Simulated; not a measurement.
**K2MnHgF6: symmetry broken, then relaxed**

Aim: for K2MnHgF6, relax the cell and disturb the structure and relax it again.

Computed with an electronic-structure code (DFT PBE+U, scalar-relativistic, plane waves, PAW, unless a step's input says otherwise).

## 1. The starting structure

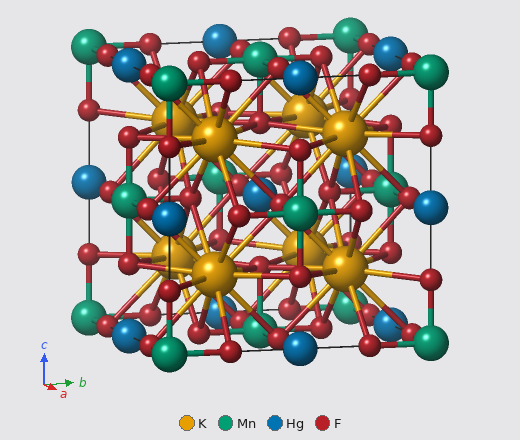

The starting structure, seen slightly off an axis (potassium amber, manganese teal, mercury blue, fluorine red). Atoms on the faces are drawn again on the opposite ones. The cell drawn here is the conventional one.

Structure file:

```
K Mn Hg F
1.0
     0.00000    4.41842    4.41842
     4.41842    0.00000    4.41842
     4.41842    4.41842    0.00000
K Mn Hg F
2 1 1 6
Direct
  0.25000 0.25000 0.25000
  0.75000 0.75000 0.75000
  0.00000 0.00000 0.00000
  0.50000 0.50000 0.50000
  0.23367 0.23367 0.76633
  0.23367 0.76633 0.76633
  0.76633 0.76633 0.23367
  0.23367 0.76633 0.23367
  0.76633 0.23367 0.76633
  0.76633 0.23367 0.23367
```

Source of the structure: the Materials Project (structure only).

## 2. Quick check of gap, pressure and forces

Input file input.yaml:

```yaml
crystal:
  lattice:
    - [0.0, 4.4184214278, 4.4184214278]
    - [4.4184214278, 0.0, 4.4184214278]
    - [4.4184214278, 4.4184214278, 0.0]
  atoms:
    - { symbol: K, position: [0.25, 0.25, 0.25] }
    - { symbol: K, position: [0.75, 0.75, 0.75] }
    - { symbol: Mn, position: [0.0, 0.0, 0.0], spin: 4.0 }
    - { symbol: Hg, position: [0.5, 0.5, 0.5] }
    - { symbol: F, position: [0.233673, 0.233673, 0.766327] }
    - { symbol: F, position: [0.233673, 0.766327, 0.766327] }
    - { symbol: F, position: [0.766327, 0.766327, 0.233673] }
    - { symbol: F, position: [0.233673, 0.766327, 0.233673] }
    - { symbol: F, position: [0.766327, 0.233673, 0.766327] }
    - { symbol: F, position: [0.766327, 0.233673, 0.233673] }
basis:
  ecutwfc: 420
kpoints:
  mp_grid: { grid: [4, 4, 4] }
hamiltonian:
  xc: pbe
  hubbard: { sites: [{ species: Mn, l: d, u_eff: 3.9 }] }
scf:
  occupations: { method: gaussian, width: 0.1 }
  lower_state_search: "off"
output:
  forces: true
  stress: true
  eigenvalues: true
  populations: true
magnetization:
  spin_polarized: true
```

The run is started by

```sh
> dft run input.yaml --threads 2 --pin off --max-ram 5120MiB --backend cpu --events-out ev --progress --plain --runs-dir out
```

The program printed, cut to the lines that bear on the results:

```text
Warning: RAYON_NUM_THREADS=2 ignored (pool sized by the plan → 2); use --threads N
K: projections on atomic orbitals take those of the free atom [Ne] 3s2 3p6 4s1, of charge +0.00 (hamiltonian.pseudopotentials.projection_atoms); the dataset's partial waves leave at most 2.3e-7 of an orbital's norm unspanned inside its sphere
Mn: projections on atomic orbitals take those of the free atom [Ne] 3s2 3p6 3d5 4s2, of charge +0.00 (hamiltonian.pseudopotentials.projection_atoms); the dataset's partial waves leave at most 9.0e-7 of an orbital's norm unspanned inside its sphere
[...]
  atom   8  F      0.00000000     0.61953987    -0.00000000
[...]
--- Stress (GPa, compression-positive) ---
        0.649733      -0.000000       0.000000
        0.000000       0.649733      -0.000000
       -0.000000      -0.000000       0.649733
  P = ⅓ Tr σ = 0.6497 GPa (6.497 kbar)
--- Band table (eV; the first three rows and the last of 16) ---
[...]
Occupation matrices written to <dir>
--- Löwdin populations: 10 sites ---
  site symbol       q [e]    m [muB]
     0      K      8.1852     0.0024
     1      K      8.1852     0.0024
     2     Mn     13.5430     4.6858
     3     Hg     18.6225     0.0897
     4      F      7.6848     0.0317
     5      F      7.6848     0.0317
     6      F      7.6848     0.0317
     7      F      7.6848     0.0317
     8      F      7.6848     0.0317
     9      F      7.6848     0.0317
  spilling = 0.003737 (of n_electrons = 95.000000)
```

Wall time 22 s (2 threads of Intel Xeon at 2.50GHz (Skylake/Cascade Lake), shared host); peak memory 0.68 GiB.

By site:

| atom | moment in the atom's sphere (μB) | Löwdin electrons |
| --- | --- | --- |
| K1 | 0.00 | 8.19 |
| K2 | 0.00 | 8.19 |
| Mn3 | 4.12 | 13.54 |
| Hg4 | 0.03 | 18.62 |
| F5 | 0.03 | 7.68 |
| F6 | 0.03 | 7.68 |
| F7 | 0.03 | 7.68 |
| F8 | 0.03 | 7.68 |
| F9 | 0.03 | 7.68 |
| F10 | 0.03 | 7.68 |

The Löwdin counts miss 0.36 of the 95 electrons, which the atomic orbitals do not span, so they are no charges.

The probe gives pressure 0.6 GPa, largest force 0.62 eV/Å, gap on this mesh 0.39 eV. Stress or forces are large, so a loose relaxation on a coarse mesh comes first.

## 3. Rough relaxation on the coarse mesh

Edit input.yaml of step 2 so:

```diff
@@ -8,3 +8,3 @@
     - { symbol: K, position: [0.75, 0.75, 0.75] }
-    - { symbol: Mn, position: [0.0, 0.0, 0.0], spin: 4.0 }
+    - { symbol: Mn, position: [0.0, 0.0, 0.0], spin: 4.54 }
     - { symbol: Hg, position: [0.5, 0.5, 0.5] }
@@ -25,3 +25,2 @@
   occupations: { method: gaussian, width: 0.1 }
-  lower_state_search: "off"
 output:
@@ -33 +32,6 @@
   spin_polarized: true
+relax:
+  adjacent_minimum: "off"
+  f_tol: 0.05
+  max_steps: 80
+  cell: { stress_tol: 0.5 }
```

The run is started by

```sh
> dft run input.yaml --threads 2 --pin off --max-ram 5120MiB --backend cpu --events-out ev --progress --plain --runs-dir out
```

The program printed:

```text
Warning: RAYON_NUM_THREADS=2 ignored (pool sized by the plan → 2); use --threads N
K: projections on atomic orbitals take those of the free atom [Ne] 3s2 3p6 4s1, of charge +0.00 (hamiltonian.pseudopotentials.projection_atoms); the dataset's partial waves leave at most 2.3e-7 of an orbital's norm unspanned inside its sphere
Mn: projections on atomic orbitals take those of the free atom [Ne] 3s2 3p6 3d5 4s2, of charge +0.00 (hamiltonian.pseudopotentials.projection_atoms); the dataset's partial waves leave at most 9.0e-7 of an orbital's norm unspanned inside its sphere
Hg: projections on atomic orbitals take those of the free atom [Kr 4d10 4f14] 5s2 5p6 5d10 6s2, of charge +0.00 (hamiltonian.pseudopotentials.projection_atoms); the dataset's partial waves leave at most 1.0e-4 of an orbital's norm unspanned inside its sphere
F: projections on atomic orbitals take those of the free atom [He] 2s2 2p5, of charge +0.00 (hamiltonian.pseudopotentials.projection_atoms); the dataset's partial waves leave at most 1.6e-8 of an orbital's norm unspanned inside its sphere
Engine: dft, x86_64-unknown-linux-gnu
Pseudopotentials: kind: paw
Pseudopotential: K, paw, valence charge 9, recommended cutoff 420 eV (normal), K.paw
Pseudopotential: Mn, paw, valence charge 15, recommended cutoff 420 eV (normal), Mn.paw
Pseudopotential: Hg, paw, valence charge 20, recommended cutoff 420 eV (normal), Hg.paw
Pseudopotential: F, paw, valence charge 7, recommended cutoff 420 eV (normal), F.paw
Functional definition: PBE
  parameter kappa = 0.804
  parameter beta = 0.06672455060314922
  exchange = pbe_x(kappa = kappa, mu = beta*pi^2/3)
  correlation = pbe_c(beta = beta)
Crystal: 10 atoms, lattice volume = 172.517 Å³
Basis set: ecut = 420 eV, 3383 PW (Γ), exchange–correlation on 90×90×90 points (8 copies of the dense FFT grid, shifted against one another)
Bands: 60, of which v1, the nominal top of the filled ones, is band 48 counted from 1 (47 counted from 0)
Symmetry: 48 space group operations
Space group: Fm-3m (ITA 225), of the structure as read, at distance tolerance 5.6e-5 Å
Magnetic group: BNS 225.116 (UNI 1618), of the structure as read, at distance tolerance 5.6e-5 Å
k-points: 8 of 64
Non-local potential: K, projectors of the file, l = 0: 3, l = 1: 2, l = 2: 2
Non-local potential: Mn, projectors of the file, l = 0: 3, l = 1: 2, l = 2: 3, l = 3: 1
Non-local potential: Hg, projectors of the file, l = 0: 3, l = 1: 2, l = 2: 2, l = 3: 1
Non-local potential: F, projectors of the file, l = 0: 2, l = 1: 2, l = 2: 1
PAW form: soft (Blöchl's): semilocal exchange-correlation on the pseudo side does not see the compensation charge
PAW one-centre angular grid: K, 110 points (default); XC on 64 Gauss nodes
PAW one-centre angular grid: Mn, 590 points (default); XC on 64 Gauss nodes
PAW one-centre angular grid: Hg, 590 points (default); XC on 64 Gauss nodes
PAW one-centre angular grid: F, 110 points (default); XC on 64 Gauss nodes
Initial density: superposition of atomic densities (chi_scale 0.1, normalization cell, long waves kept (reshape's long-wave potential 0.02 eV rms))
Starting moments: Σ|m| = 4.54 μB on 1 of 10 sites
Initial wavefunctions: pseudopotential atomic-orbital guess
Functional: x = pbe(κ = 0.804, μ = 0.2195149727645171), c = pbe(β = 0.06672455060314922)
SCF iter   1: F=—  HF=-25664.963309 eV  |F-HF|=—  |Δ(HF+E_count)|=         —  Δρ=2.60e-1 (↑1.32e-1 ↓2.60e-1)  dr2=2.50e2  dr2_m=1.07e1  M=1.817 μB ∫|m|=1.822 μB  β_m=0.30  ethr=3.10e-3  ⟨swp⟩=7.7  Hψ=4048  notcnv=0  defer=20
preconditioner: auto → Kerker (q_TF=auto, 2.470 Å⁻¹)  [metal: Δε(μ)=0.006 eV  Ē_g=13.055 eV  σ=0.100 eV  W_gap=0.03  n_scr=58 (ndim 8)  ℏωp=24.5 eV  f_vac=0.059  D(μ)=21.81/eV (n_scr^D=330)]
spin=Collinear: Kerker preconditioning applied to the charge; magnetization (m = ρ↑ − ρ↓) channel mixes plain (no charge-response kernel on spin).
SCF iter   2: F=—  HF=-25646.889134 eV  |F-HF|=—  |Δ(HF+E_count)|=    1.81e1  Δρ=7.84e-2 (↑7.84e-2 ↓6.69e-2)  dr2=3.56e1  dr2_m=4.59e-1  M=3.000 μB ∫|m|=3.816 μB  β_m=1.00  ethr=3.10e-3  ⟨swp⟩=4.8  Hψ=2970  notcnv=0  defer=73
preconditioner: auto → Resta (q_TF=auto, 2.470 Å⁻¹)  ε∞=3.8  [insulator: Δε(μ)=0.510 eV  Ē_g=14.713 eV  σ=0.100 eV  W_gap=1.00  n_scr=58 (ndim 8)  ℏωp=24.5 eV  f_vac=0.055  D(μ)=0.00/eV (n_scr^D=0)  ε∞_Penn≈3.8]
spin=Collinear: Resta preconditioning applied to the charge; magnetization (m = ρ↑ − ρ↓) channel mixes plain (no charge-response kernel on spin).
SCF iter   3: F=—  HF=-25642.996636 eV  |F-HF|=—  |Δ(HF+E_count)|=    3.89e0  Δρ=5.00e-2 (↑5.00e-2 ↓4.87e-2)  dr2=2.65e0  dr2_m=3.28e0  M=4.979 μB ∫|m|=4.982 μB  β_m=1.00  ethr=3.10e-3  ⟨swp⟩=3.9  Hψ=2110  notcnv=0  defer=95
SCF iter   4: F=—  HF=-25642.781963 eV  |F-HF|=—  |Δ(HF+E_count)|=   2.15e-1  Δρ=1.33e-2 (↑1.33e-2 ↓1.06e-2)  dr2=1.08e0  dr2_m=2.67e-2  M=5.000 μB ∫|m|=5.013 μB  β_m=1.00  ethr=2.79e-3  ⟨swp⟩=2.6  Hψ=1865  notcnv=0  defer=92
SCF iter   5: F=—  HF=-25642.938591 eV  |F-HF|=—  |Δ(HF+E_count)|=   1.57e-1  Δρ=5.75e-3 (↑5.75e-3 ↓5.00e-3)  dr2=1.98e-1  dr2_m=3.11e-3  M=5.000 μB ∫|m|=5.016 μB  β_m=0.30  ethr=1.14e-3  ⟨swp⟩=3.4  Hψ=1981  notcnv=0  defer=91
Mixer restart at iter 5: flushing history
spin-set hold released at iteration 5 (site moments contracting): the magnetisation degrees of freedom join the quasi-Newton model from the next iteration; the mixer history was flushed
SCF iter   6: F=—  HF=-25643.112316 eV  |F-HF|=—  |Δ(HF+E_count)|=   1.74e-1  Δρ=3.76e-3 (↑3.76e-3 ↓3.65e-3)  dr2=9.90e-2  dr2_m=1.78e-3  M=5.000 μB ∫|m|=5.017 μB  β_m=0.64  ethr=2.08e-4  ⟨swp⟩=2.2  Hψ=1304  notcnv=0  defer=91
SCF iter   7: F=—  HF=-25643.307249 eV  |F-HF|=—  |Δ(HF+E_count)|=   1.95e-1  Δρ=2.84e-3 (↑2.84e-3 ↓1.11e-3)  dr2=1.72e-2  dr2_m=3.17e-3  M=5.000 μB ∫|m|=5.019 μB  β_m=0.60  ethr=1.04e-4  ⟨swp⟩=3.1  Hψ=1775  notcnv=0  defer=91
SCF iter   8: F=—  HF=-25643.304504 eV  |F-HF|=—  |Δ(HF+E_count)|=   2.74e-3  Δρ=6.34e-4 (↑5.11e-4 ↓6.34e-4)  dr2=2.60e-3  dr2_m=1.43e-4  M=5.000 μB ∫|m|=5.018 μB  β_m=0.75  ethr=1.81e-5  ⟨swp⟩=2.0  Hψ=1905  notcnv=0  defer=95
SCF iter   9: F=—  HF=-25643.305035 eV  |F-HF|=—  |Δ(HF+E_count)|=   5.30e-4  Δρ=2.36e-4 (↑2.36e-4 ↓2.04e-4)  dr2=3.89e-4  dr2_m=2.50e-6  M=5.000 μB ∫|m|=5.018 μB  β_m=0.82  ethr=2.74e-6  ⟨swp⟩=2.1  Hψ=1309  notcnv=0  defer=95
SCF iter  10: F=—  HF=-25643.305124 eV  |F-HF|=—  |Δ(HF+E_count)|=   8.89e-5  Δρ=1.68e-4 (↑1.68e-4 ↓1.65e-4)  dr2=1.23e-4  dr2_m=1.08e-7  M=5.000 μB ∫|m|=5.017 μB  β_m=0.72  ethr=4.10e-7  ⟨swp⟩=2.0  Hψ=1457  notcnv=0  defer=95
SCF iter  11: F=—  HF=-25643.305104 eV  |F-HF|=—  |Δ(HF+E_count)|=   2.01e-5  Δρ=3.57e-5 (↑3.57e-5 ↓2.73e-5)  dr2=1.45e-6  dr2_m=1.25e-6  M=5.000 μB ∫|m|=5.017 μB  β_m=0.81  ethr=1.29e-7  ⟨swp⟩=2.1  Hψ=1465  notcnv=0  defer=95
SCF iter  12: F=-25643.305105 eV  HF=-25643.305105 eV  |F-HF|=6.82e-8  |Δ(HF+E_count)|=   1.01e-6  Δρ=3.31e-6 (↑2.79e-6 ↓3.31e-6)  dr2=4.67e-8  dr2_m=4.34e-9  M=5.000 μB ∫|m|=5.017 μB  ethr=1.05e-10  ⟨swp⟩=12.3  Hψ=5528  notcnv=0
SCF 1 converged in 12 iterations: F = -25643.305105 eV  dr2 = 4.67e-8
relax step   1: F+E_penalty+E_count = -25643.30510464 eV  Δ(F+E_penalty+E_count) = +0.000e0 eV  max|allowed force component| = 6.196e-1 eV/Å  Δτ_max = 0.0000 Å  P = +0.650 GPa  Ω = 172.517 Å³  (12 SCF iters, dr2 threshold 1.00e-7 eV, accepted)
[... 14 lines left out ...]
relax step   2: F+E_penalty+E_count = -25643.38246956 eV  Δ(F+E_penalty+E_count) = -7.736e-2 eV  max|allowed force component| = 1.735e-1 eV/Å  Δτ_max = 0.0341 Å  P = +1.115 GPa  Ω = 170.697 Å³  energy of the carried Pulay correction = +4.901e-3 eV  (6 SCF iters, dr2 threshold 1.00e-6 eV, accepted)
[... 12 lines left out ...]
relax step   3: F+E_penalty+E_count = -25643.39050905 eV  Δ(F+E_penalty+E_count) = -8.039e-3 eV  max|allowed force component| = 2.542e-3 eV/Å  Δτ_max = 0.0119 Å  P = -0.045 GPa  Ω = 173.856 Å³  energy of the carried Pulay correction = -3.575e-3 eV  (6 SCF iters, dr2 threshold 1.00e-6 eV, accepted)
[... 9 lines left out ...]
relax step   4: F+E_penalty+E_count = -25643.39438274 eV  Δ(F+E_penalty+E_count) = -3.874e-3 eV  max|allowed force component| = 2.660e-3 eV/Å  Δτ_max = 0.0000 Å  P = +0.005 GPa  Ω = 173.856 Å³  stress off target by 5.44e-3 GPa  SCF on the basis re-selected at this cell (its energy is not comparable with the rows above)  (4 SCF iters)
basis re-selected at this cell: Δ(F+E_penalty+E_count) = -3.874e-3 eV, ΔP = +0.051 GPa vs the last step (what re-selecting the basis moved, of the pressure what is left beyond the Pulay correction that the steps carried, after the strain that the cell walked since its last selection, with what the two solves' SCF thresholds leave and, on support functions, any second-order correction that the steps lacked; it is no measure of the basis error at this ecutwfc). This SCF's stress stands 5.44e-3 GPa from its target on what of the cell is left free (relax.cell.stress_tol is 5.00e-1 GPa) and its largest allowed force component is 2.66e-3 eV/Å (relax.f_tol is 5.00e-2 eV/Å): within both
SCF converged after 4 iterations
Magnetization: 5.0000 μB (50.0000 up, 45.0000 down)
Absolute magnetization: 5.0155 μB (∫|ρ↑−ρ↓|, with the PAW one-centre terms)
Spin contamination: 0.0066 ħ² per cell (⟨S²⟩ above its minimum at these occupations)
Per-site moments (μB) at R_I (Å): [(0.0005142367945887273, 1.2927392912213187), (0.0005142367945879711, 1.292739291221318), (4.2080090245425685, 0.8729832818025378), (0.019243911278098373, 0.9543212408064694), (0.023299989956183417, 0.8729832818025378), (0.0232999899561837, 0.8729832818025384), (0.023299989956183337, 0.8729832818025379), (0.02329998995618353, 0.8729832818025378), (0.02329998995618381, 0.8729832818025384), (0.02329998995618357, 0.8729832818025378)]
Free energy (F): -25643.394383 eV
Harris-Foulkes:  -25643.394383 eV  (|F-HF|=3.80e-8)
Internal energy: -25643.394383 eV  (E = F + TS)
E sigma→0 (E₀):  -25643.394383 eV
Fermi energy:    5.237023 eV
--- Per-component energies (eV) ---
  E_band       = -1297.176033
  E_kinetic    = 2642.926193
  E_local      = -11191.135547  (includes V_loc(G=0)·N_el)
  E_nonlocal   = 798.794340
  E_hartree    = 4504.920404
  E_xc         = -1077.745351
  E_vxc        = -1343.536978  (∫ρ·V_xc dr)
  E_hubbard    = 0.483538  (on-site DFT+U / exact-exchange correction)
  E_vhub       = -9.136485  (the Hubbard potential's part of the band-sum identity)
  E_paw        = -14019.623303  (= ΣΔE_a)
  E_vpaw       = -1204.944786  (= ΣTr[D̂ρ^β])
  E_aug_tail   = 0.013381  (compensation charges beyond the density's cutoff)
  E_ewald      = -7302.028038
  E_smearing   = -0.000000  (= −TS)
  E_closure    = 0.000000  (closes the sum)
  Σ components = -25643.394383   (vs F -25643.394383, Δ=0.00e0)
--- Forces (eV/Å), atoms counted from 1 ---
  atom   1  K     -0.00000000     0.00000000     0.00000000
  atom   2  K      0.00000000    -0.00000000    -0.00000000
  atom   3  Mn    -0.00000000     0.00000000     0.00000000
  atom   4  Hg     0.00000000    -0.00000000    -0.00000000
  atom   5  F     -0.00000000    -0.00000000     0.00265977
  atom   6  F     -0.00265977    -0.00000000    -0.00000000
  atom   7  F      0.00000000     0.00000000    -0.00265977
  atom   8  F      0.00000000     0.00265977     0.00000000
  atom   9  F     -0.00000000    -0.00265977    -0.00000000
  atom  10  F      0.00265977    -0.00000000     0.00000000
  max |Σ_I F_I| component: 8.67e-19 eV/Å
--- Stress (GPa, compression-positive) ---
        0.005440      -0.000000      -0.000000
       -0.000000       0.005440      -0.000000
       -0.000000      -0.000000       0.005440
  P = ⅓ Tr σ = 0.0054 GPa (0.054 kbar)
--- Band table (eV; the first three rows and the last of 16) ---
  k-point 0 ↑: bands = ["-108.2551", "-75.2685", "-56.7997", "-56.7997", "-56.7997", "-44.0321", "-44.0321", "-44.0321", "-24.2300", "-24.2190", "-17.4422", "-17.1655", "-17.1655", "-17.1589", "-17.1589", "-17.1589", "-7.7487", "-7.7487", "-7.7487", "-7.6885", "-7.6885", "-7.6885", "-1.7580", "-1.7580", "-1.6231", "-0.8395", "-0.8395", "-0.8395", "0.1836", "0.1836", "0.1836", "0.6401", "0.6401", "0.6401", "1.2088", "1.2088", "1.6904", "1.6904", "1.6904", "1.7468", "1.7468", "1.7468", "2.0919", "2.0919", "2.0919", "2.7992", "2.7992", "2.7992", "4.7520", "4.7520", "5.6966", "10.6647", "11.1297", "11.1297", "11.1297", "11.7696", "11.7696", "13.6117", "13.7824", "13.7824"]
[... 3 lines left out ...]
Occupation matrices written to <dir>
--- Relaxed structure (3 steps of the walk, 3 accepted, 1 SCFs on fresh bases) ---
  F+E_penalty+E_count = -25643.39438274 eV   max|allowed force component| = 2.660e-3 eV/Å   (the final SCF, on the basis selected at the relaxed cell)
  cell:  # Å, volume = 173.8565 Å³
    - [6.369215041119485e-36, 4.429829145718807, 4.429829145718807]
    - [4.429829145718807, -4.681373055222824e-34, 4.429829145718807]
    - [4.429829145718807, 4.429829145718807, -4.10814370152207e-34]
  atoms:
    - { symbol: K, position: [0.25, 0.25, 0.25] }
    - { symbol: K, position: [0.7500000000000001, 0.7500000000000001, 0.7500000000000001] }
    - { symbol: Mn, position: [1.9630579657500204e-20, 1.374140576025131e-19, -1.963057965750006e-20] }
    - { symbol: Hg, position: [0.5, 0.5, 0.5] }
    - { symbol: F, position: [0.23887186590993073, 0.23887186590993073, 0.7611281340900693] }
    - { symbol: F, position: [0.23887186590993081, 0.7611281340900692, 0.7611281340900691] }
    - { symbol: F, position: [0.7611281340900692, 0.7611281340900692, 0.23887186590993081] }
    - { symbol: F, position: [0.2388718659099307, 0.7611281340900693, 0.2388718659099307] }
    - { symbol: F, position: [0.7611281340900692, 0.23887186590993081, 0.7611281340900691] }
    - { symbol: F, position: [0.7611281340900693, 0.2388718659099307, 0.2388718659099307] }
--- Löwdin populations: 10 sites ---
  site symbol       q [e]    m [muB]
     0      K      8.1840     0.0016
     1      K      8.1840     0.0016
     2     Mn     13.5424     4.7468
     3     Hg     18.5824     0.0531
     4      F      7.6913     0.0285
     5      F      7.6913     0.0285
     6      F      7.6913     0.0285
     7      F      7.6913     0.0285
     8      F      7.6913     0.0285
     9      F      7.6913     0.0285
  spilling = 0.003786 (of n_electrons = 95.000000)
```

It took 58 s on 2 threads of Intel Xeon at 2.50GHz (Skylake/Cascade Lake), shared host; peak memory 0.69 GiB.

Relaxation path:

```csv
step,energy from step 1 (eV/cell),largest force component (eV/Å),pressure (GPa),volume (Å³)
1,0.0000,0.6196,0.65,172.52
2,-0.0774,0.1735,1.12,170.70
3,-0.0854,0.0025,-0.05,173.86
4,-0.0893,0.0027,0.01,173.86
```

Step 1 is the start. Step 4 repeats the geometry before it on a plane-wave basis chosen anew for that cell, so its energy need not be comparable with the rows above.

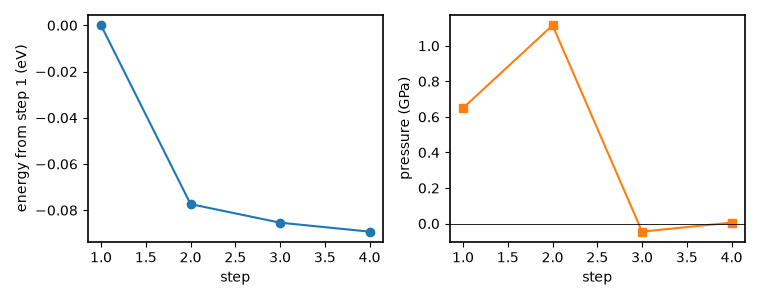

Energy and pressure along the relaxation.

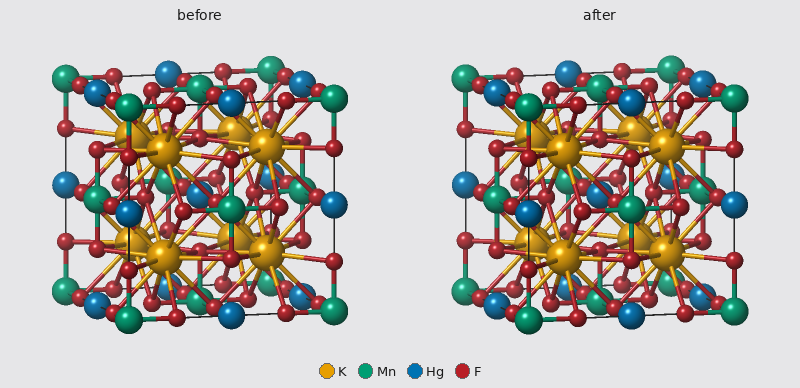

Before and after, at one scale. The change is too small to see at this scale.

Lengths and angles in the start's conventional setting:

|  | before | after | change |
| --- | --- | --- | --- |
| a (Å) | 8.837 | 8.860 | +0.3 % |
| b (Å) | 8.837 | 8.860 | +0.3 % |
| c (Å) | 8.837 | 8.860 | +0.3 % |
| volume (Å³/atom) | 17.25 | 17.39 | +0.8 % |
| shortest distance (Å) | 2.065 | 2.116 | +2.5 % |
| space group (0.01 Å) | Fm-3m | Fm-3m | same |

The run keeps the 48 symmetry operations of the start, so it could not have lowered the symmetry.

By site:

```
atom  moment in the atom's sphere (μB)  Löwdin electrons
  K1                              0.00              8.18
  K2                              0.00              8.18
 Mn3                              4.21             13.54
 Hg4                              0.02             18.58
  F5                              0.02              7.69
  F6                              0.02              7.69
  F7                              0.02              7.69
  F8                              0.02              7.69
  F9                              0.02              7.69
 F10                              0.02              7.69
```

The Löwdin counts miss 0.36 of the 95 electrons, which the atomic orbitals do not span, so they are no charges.

(Continued in part 2 of 4.)
